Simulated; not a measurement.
# Sn on the Si site in Si: how the atoms around it move

Sn on the Si site in Si, a crystal with space group Fd3̄m: charge state −1, in a supercell of 54 atoms whose total spin moment was set to 1 μB. The atoms were relaxed with r²SCAN.

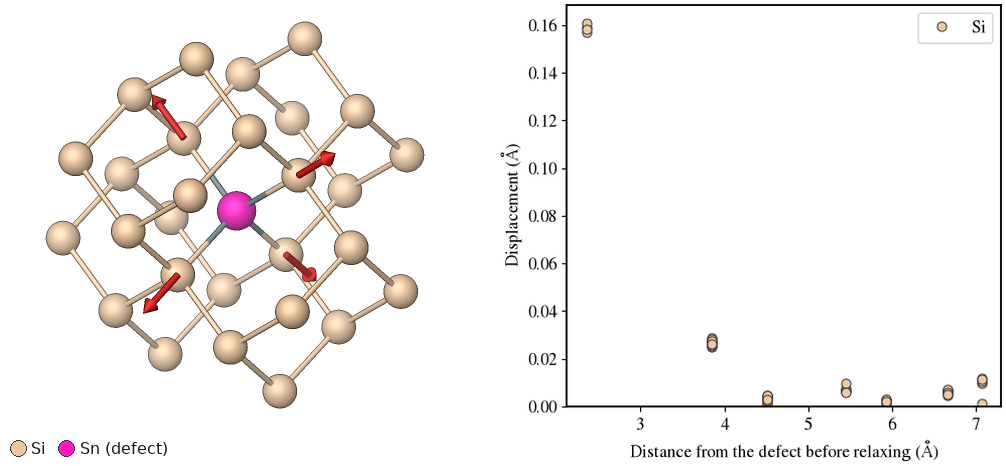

Left: the surroundings of the defect before relaxing, with arrows 9 times as long as the displacements. Right: how far each other atom moves.

The nearest neighbours of the Sn atom are four Si. Their distance from it grows from 2.36 to 2.52 Å on average. The largest displacement of another atom is 0.16 Å; beyond 5.8 Å, half the shortest distance between a defect and its periodic image, no atom moves by more than 0.02 Å.

The run (relaxation of atoms, r2SCAN, spin-polarised, Si53Sn, 54 atoms, charge -1, k-mesh 1×1×1, cutoff 500 eV) took 1.8 min on 4 threads of Arm Neoverse V2, shared host.
